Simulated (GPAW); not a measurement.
# Optical response of BaZrO3, part 2 of 2

Wanted: where BaZrO3 starts to absorb, how strongly, and its refractive index.

GPAW 26.7.0; DFT, LDA, plane-wave PAW (GPAW data sets), scalar-relativistic, RPA, optical limit.

So far. Step 2 (Ground state): There is a gap, 3.18 eV on this mesh (points off the mesh can give less), so no carriers' term is needed.

**4. Dielectric function, RPA**

Local fields let the induced charge screen the field inside the cell, which as a rule lowers ε, most along directions where the density is uneven.

This step: DFT, LDA, plane-wave PAW (GPAW data sets), scalar-relativistic, RPA, optical limit (GPAW 26.7.0).

File df.py:

```python
from gpaw.response.df import DielectricFunction

df = DielectricFunction('full.gpw', frequencies={'type': 'nonlinear', 'domega0': 0.03, 'omega2': 8},
                        ecut=80,
                        eta=0.1,
                        nbands=46,
                        txt='df.txt')
for direction in ['x']:
    df.get_dielectric_function(xc='RPA', direction=direction, filename=f'df_{direction}.csv')
```

Launch:

```console
$ OMP_NUM_THREADS=1 python df.py
```

The log of the run:

```text
Using integrator: PointIntegrator
NonLinearFrequencyDescriptor(from 0.000 to 72.933 eV, 510 points)
Nonperiodic BCs:  [False False False]
Using integrator: PointIntegrator
NonLinearFrequencyDescriptor(from 0.000 to 72.933 eV, 510 points)
Nonperiodic BCs:  [False False False]

Calculating chi0 body with:
    Ground state adapter containing:
    Number of spins: 1
    Number of kpoints: 512
    Number of irreducible kpoints: 35
    Number of completely occupied states: 20
    Number of partially occupied states: 20

    Linear response parametrization:
    q_c: [0.0, 0.0, 0.0]
    Number of frequency points: 510
    Planewave cutoff: 80.0
    Number of bands: 46
    Number of planewaves: 123
    Broadening (eta): 0.1

Integrating chi0 body.

Symmetries of q_c:
    Direct symmetries (Uq -> q): 48
    Indirect symmetries (TUq -> q): 0
In total 48 allowed symmetries.

35 groups of equivalent kpoints. 93.1640625% reduction.

Integral kind: spectral function

Calculating chi0 optical extensions with:
    Ground state adapter containing:
    Number of spins: 1
    Number of kpoints: 512
    Number of irreducible kpoints: 35
    Number of completely occupied states: 20
    Number of partially occupied states: 20

    Linear response parametrization:
    Number of frequency points: 510
    Planewave cutoff: 80.0
    Number of bands: 46
    Number of planewaves: 123
    Broadening (eta): 0.1
Integrating chi0 head and wings.

Symmetries of q_c:
    Direct symmetries (Uq -> q): 48
    Indirect symmetries (TUq -> q): 0
In total 48 allowed symmetries.

35 groups of equivalent kpoints. 93.1640625% reduction.

Integral kind: spectral function wings
```

The job ended after 12 s (1 thread of Arm Neoverse V1, shared host; peak memory 0.63 GiB).

This step gave:

| Item | Value |
| --- | --- |
| electronic dielectric constant ε∞, mean over x, y and z (by symmetry where fewer were run) | 4.716 |
| main peak of Im epsilon, first axis | 6.260 eV |
| centre of weight of the strongest loss peak in the window | 13.11 eV |

The Im ε, E ∥ x has structure finer than the step of the table below, so its rows give means over 1 eV, whole bins alone (the curve runs from 0 to 19.9 eV). Peaks (eV: height): 4.6: 3.63, 6.3: 8.69, 7.7: 6.38, 9.4: 5.87.

Values under the direct gap are tails of Lorentzian lines. Table of Im ε, E ∥ x by photon energy; means over each step:

| photon energy (eV) | Im ε, E ∥ x |
| --- | --- |
| 1 | 0.0159 |
| 2 | 0.0402 |
| 3 | 0.159 |
| 4 | 1.14 |
| 5 | 3.33 |
| 6 | 6.40 |
| 7 | 4.14 |
| 8 | 5.29 |
| 9 | 4.94 |
| 10 | 4.95 |
| 11 | 2.31 |
| 12 | 1.31 |
| 13 | 1.25 |
| 14 | 1.28 |
| 15 | 1.07 |
| 16 | 1.30 |
| 17 | 1.56 |
| 18 | 1.38 |
| 19 | 1.21 |

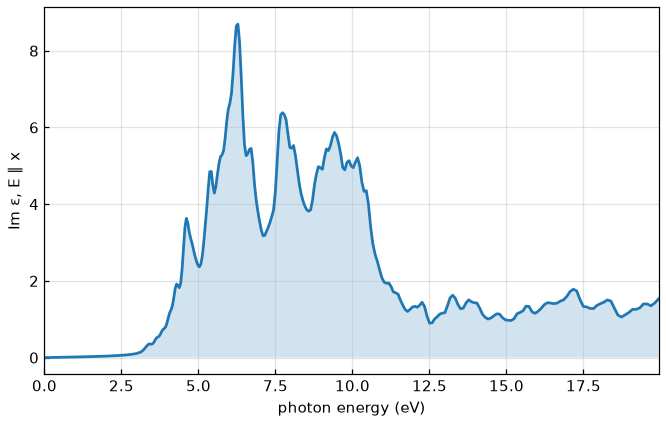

Im ε, E ∥ x against photon energy.

The Re ε, E ∥ x by photon energy:

| photon energy (eV) | Re ε, E ∥ x |
| --- | --- |
| 0 | 4.72 |
| 2 | 5.05 |
| 4 | 7.09 |
| 6 | 6.25 |
| 8 | 1.77 |
| 10 | -0.250 |
| 12 | -0.102 |
| 14 | 0.411 |
| 16 | 1.07 |
| 18 | 0.865 |

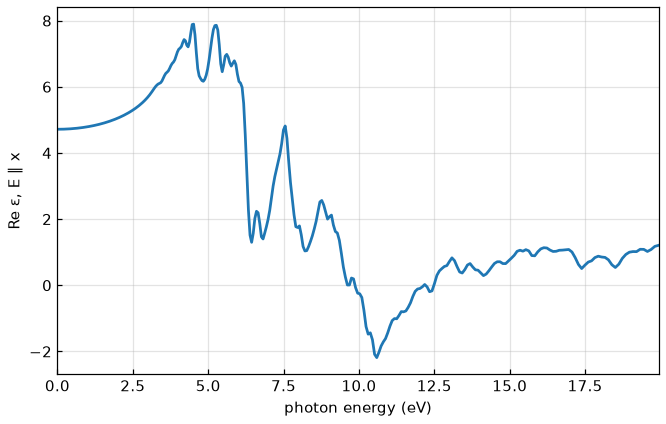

Re ε, E ∥ x, plotted against photon energy.

The reflectivity at normal incidence, E ∥ x has structure finer than the step of the table below, so its rows give means over 1 eV, whole bins alone (the curve runs from 0 to 19.9 eV). Peaks (eV: height): 6.3: 34.5, 7.8: 28.9, 10.6: 44.7, 13.3: 13.0, 17.3: 12.3.

Reflectivity at normal incidence, E ∥ x against photon energy; means over each step:

| photon energy (eV) | reflectivity at normal incidence, E ∥ x (%) |
| --- | --- |
| 1 | 13.9 |
| 2 | 14.8 |
| 3 | 16.8 |
| 4 | 20.8 |
| 5 | 23.4 |
| 6 | 29.3 |
| 7 | 21.3 |
| 8 | 26.2 |
| 9 | 24.9 |
| 10 | 33.9 |
| 11 | 38.9 |
| 12 | 22.9 |
| 13 | 10.1 |
| 14 | 10.5 |
| 15 | 6.10 |
| 16 | 6.84 |
| 17 | 9.55 |
| 18 | 8.80 |
| 19 | 6.75 |

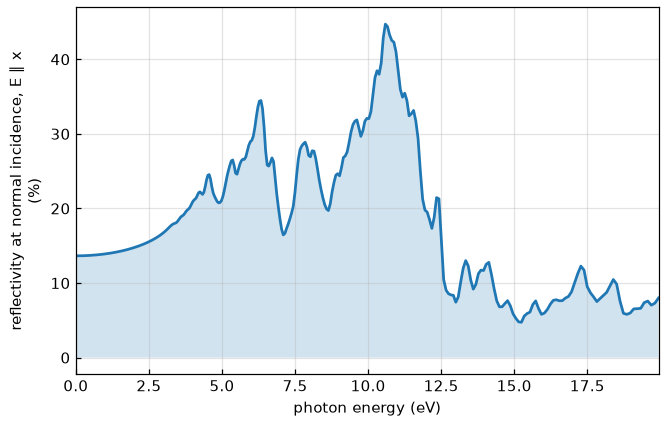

Reflectivity at normal incidence, E ∥ x against photon energy.

The Im ε, E ∥ x has structure finer than the step of the table below, so its rows give means over 1 eV, whole bins alone (the curve runs from 0 to 19.9 eV). Peaks (eV: height): without local fields 4.6: 4.07, 6.2: 8.54, 7.7: 6.53, 9.4: 6.28, 19.0: 3.51; with local fields 4.6: 3.63, 6.3: 8.69, 7.7: 6.38, 9.4: 5.87.

Values under the direct gap are tails of Lorentzian lines. Table of Im ε, E ∥ x by photon energy; means over each step:

| photon energy (eV) | without local fields | with local fields |
| --- | --- | --- |
| 1 | 0.0171 | 0.0159 |
| 2 | 0.0434 | 0.0402 |
| 3 | 0.176 | 0.159 |
| 4 | 1.32 | 1.14 |
| 5 | 3.76 | 3.33 |
| 6 | 6.51 | 6.40 |
| 7 | 3.90 | 4.14 |
| 8 | 5.46 | 5.29 |
| 9 | 5.31 | 4.94 |
| 10 | 5.05 | 4.95 |
| 11 | 2.25 | 2.31 |
| 12 | 1.30 | 1.31 |
| 13 | 1.27 | 1.25 |
| 14 | 1.41 | 1.28 |
| 15 | 1.49 | 1.07 |
| 16 | 2.27 | 1.30 |
| 17 | 3.00 | 1.56 |
| 18 | 3.21 | 1.38 |
| 19 | 2.94 | 1.21 |

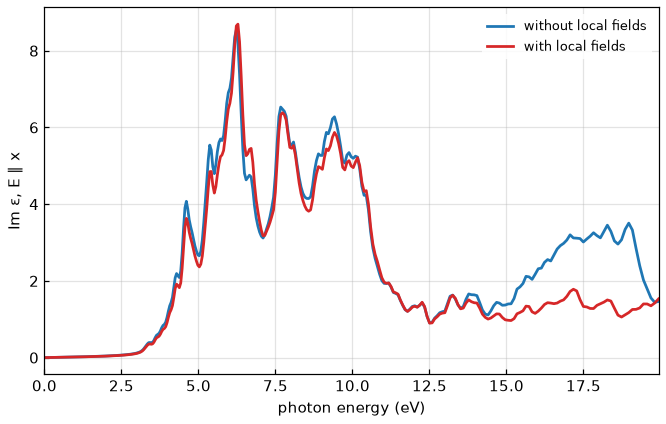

Im ε, E ∥ x, plotted against photon energy.

Table of refractive index n and extinction k by photon energy:

| photon energy (eV) | n | k |
| --- | --- | --- |
| 0 | 2.17 | 0 |
| 2 | 2.25 | 0.00867 |
| 4 | 2.67 | 0.182 |
| 6 | 2.77 | 1.19 |
| 8 | 1.94 | 1.41 |
| 10 | 1.54 | 1.62 |
| 12 | 0.786 | 0.848 |
| 14 | 0.974 | 0.733 |
| 16 | 1.16 | 0.516 |
| 18 | 1.12 | 0.620 |

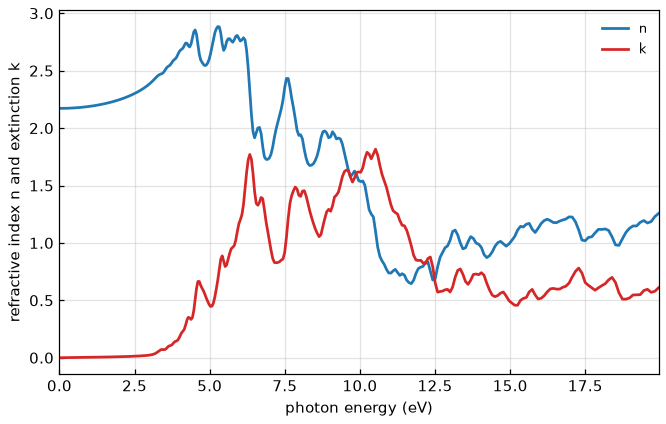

Refractive index n and extinction k against photon energy.

Optical constants at common wavelengths, from n + ik = √ε:

| wavelength (nm) | n | k | R (%) | 1/α |
| --- | --- | --- | --- | --- |
| 1550 | 2.18 | 0.003 | 13.8 | 44 µm |
| 1064 | 2.20 | 0.004 | 14.0 | 20 µm |
| 800 | 2.22 | 0.006 | 14.3 | 11 µm |
| 633 | 2.24 | 0.008 | 14.7 | 6.0 µm |
| 532 | 2.28 | 0.011 | 15.2 | 3.7 µm |
| 450 | 2.34 | 0.017 | 16.1 | 2.1 µm |
| 193 | 2.02 | 1.646 | 31.7 | 9.3 nm |

Below the direct gap, k and the depth come from the tails of the Lorentzian lines, not from transitions.

Rows near the edge hang on the gap, which this functional as a rule makes too small, and phonon-assisted absorption is left out.

**5. Summary of results**

* electronic dielectric constant ε∞, mean over x, y and z (by symmetry where fewer were run) (RPA): 4.72
* main peak of Im epsilon, first axis: 6.26 eV
* centre of weight of the strongest loss peak in the window, first axis: 13.1 eV

In words: At this level (LDA, RPA) BaZrO3 has ε∞ = 4.72 and n = 2.18 at 1550 nm, and Im ε peaks at 6.3 eV. On the mesh the gap is 3.04 eV and the least direct gap 3.29 eV, so on this mesh the band edges lie at different points. Local fields change the static value along x from 4.97 to 4.72 (-5 %). Distinct maxima of Im ε, read by a parabola through the highest points, lie at 5.39 eV (4.9), 6.26 eV (8.7), 7.73 eV (6.4) and 9.42 eV (5.9). Excitons and phonon-assisted transitions are missing; LDA gaps are as a rule too small, which pulls the onset down and ε∞ up. Spin-orbit coupling is left out although heavy atoms are present. The sum runs over mesh points, so small or evenly spaced maxima can still be ripples of the mesh. In this version of GPAW the matrix elements of the optical limit are incomplete, which can lower ε − 1 by up to a tenth where first-row anions or d states rule, and shift it by more in d metals.

[Machine, clock and banner lines and Python warnings are left out of the logs.]

[Logs are printed without paths, hosts, clocks, repeated set-up lines and the standing remarks that a program may print on its own settings, such as how far it seeks lower states.]

[Hosts, paths, dates, database ids (printed as entryN), source tags and the programs' standing remarks are cut or masked in the printed files.]
